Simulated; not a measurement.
# Rb3Hg (Fm-3m): test of the smearing width, by script

How much does the smearing width move the energy of Rb3Hg (Fm-3m)? Aim: a test of the smearing width, for Rb3Hg (Fm-3m), run from a script.

Computed with an electronic-structure code through its Python package. Level of theory: DFT LDA, plane waves, PAW.

**1. The system**

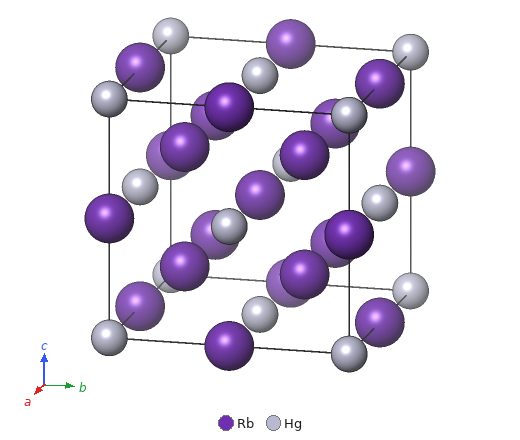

The starting structure, viewed slightly off an axis; rubidium purple, mercury light grey. The cell is the conventional one. Atoms on cell faces are repeated.

No structure file is read: the coordinates are typed or built in the script.

**2. The script**

File smear_rb3hg.py:

```python
# -*- coding: utf-8 -*-
'''Smearing width test for Rb3Hg.'''

import dft as az

crystal = (
    az.Lattice.from_parameters(7.109123, 7.109123, 7.109123, alpha=60.0, beta=60.0, gamma=60.0)
    .atom('Rb', (0.25, 0.25, 0.25))
    .atom('Rb', (0.75, 0.75, 0.75))
    .atom('Rb', (0.5, 0.5, 0.5))
    .atom('Hg', (0.0, 0.0, 0.0))
)

setup = crystal.calculation().functional('lda').pseudopotentials('paw').basis(17 * az.Ha).kpoints(4)

rows = []
for value in [0.3, 0.2, 0.1, 0.05]:
    report = setup.occupations('methfessel_paxton', width=value).run().report
    rows.append((value, report['free_energy_ev'] / len(report['lattice']['sites']), report['n_iterations'], report['n_kpoints']))

print('  width (eV)   F/atom (eV)    iterations      k-points')
for row in rows:
    print(f'{str(row[0]):>12s}  {row[1]:12.5f}  {row[2]:12d}  {row[3]:12d}')

# differences from the last row
for row in rows[:-1]:
    shift = 1000 * (row[1] - rows[-1][1])
    print(f'{row[0]}: {shift:+.2f} meV/atom' + ('  (within 1 meV)' if abs(shift) < 1 else ''))
```

**3. The calls as engine input**

The engine receives this input (first run):

```yaml
crystal:
  lattice:
    a: 7.109123
    b: 7.109123
    c: 7.109123
    alpha: 60.0
    beta: 60.0
    gamma: 60.0
  atoms:
    - { symbol: Rb, position: [0.25, 0.25, 0.25] }
    - { symbol: Rb, position: [0.75, 0.75, 0.75] }
    - { symbol: Rb, position: [0.5, 0.5, 0.5] }
    - { symbol: Hg, position: [0.0, 0.0, 0.0] }
basis:
  ecutwfc: 462.593566181796
kpoints:
  mp_grid:
    grid: [4, 4, 4]
hamiltonian:
  xc: lda
  pseudopotentials:
    kind: paw
scf:
  occupations:
    method: methfessel_paxton
    width: 0.3
```

**4. The run**

Started as:

```
$ python smear_rb3hg.py
```

Standard output:

```text
  width (eV)   F/atom (eV)    iterations      k-points
         0.3   -5758.64865             7             8
         0.2   -5758.64527             7             8
         0.1   -5758.64175             7             8
        0.05   -5758.64015             7             8
0.3: -8.50 meV/atom
0.2: -5.12 meV/atom
0.1: -1.60 meV/atom
```

Wall time 11 s (1 thread of Arm Neoverse V1, shared host); peak memory 0.48 GiB.

**5. Inputs of later runs**

The engine's inputs for the other runs:

Run 2, against run 1:

```diff
@@ -26 +26 @@
-    width: 0.3
+    width: 0.2
```

Run 3, against run 1:

```diff
@@ -26 +26 @@
-    width: 0.3
+    width: 0.1
```

Run 4, against run 1:

```diff
@@ -26 +26 @@
-    width: 0.3
+    width: 0.05
```

**6. The runs side by side**

From the records of these 4 runs:

```csv
run,width (eV),energy from run 4 (meV/atom),the same at zero width (meV/atom),SCF cycles,CPU time (s)
1,0.3,-8.50,-6.65,7,2.6
2,0.2,-5.12,-3.71,7,2.5
3,0.1,-1.60,-1.13,7,2.5
4,0.05,0.00,0.00,7,2.3
```

Energies are free energies F = E - TS of the smeared occupations. 

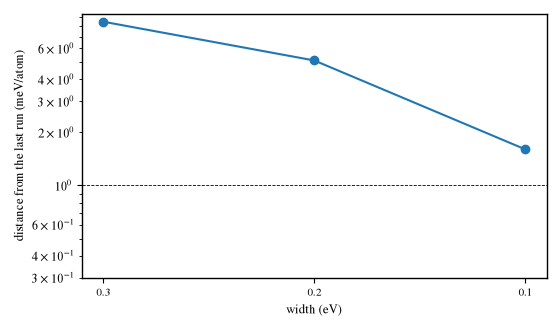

How far each run lies from the last one; the dashed line marks 1 meV/atom.

**7. Results**

| quantity | value |
| --- | --- |
| runs compared | 4 |
| last run but one, from the last | -1.60 meV/atom |
| within 5 meV/atom of the last run from | 0.1 |

What this shows: Going from 0.05 to 0.3 eV changes F by -8.5 meV an atom. This scheme is built to cancel the term in the square of the width, but that needs a smooth density of states and a fine mesh, and here a sizeable shift remains. Reading the output:
- For a metal this k-point mesh is coarse: on a finer one energies can move by several to tens of meV an atom and pressures by half a GPa or more, differences at one mesh by less.
- The narrowest width needs the finest mesh, so the last row is no converged reference.
- Spin-orbit coupling, which matters for elements this heavy, is left out.
- This cell is a computed structure, which may not be the phase found in nature.
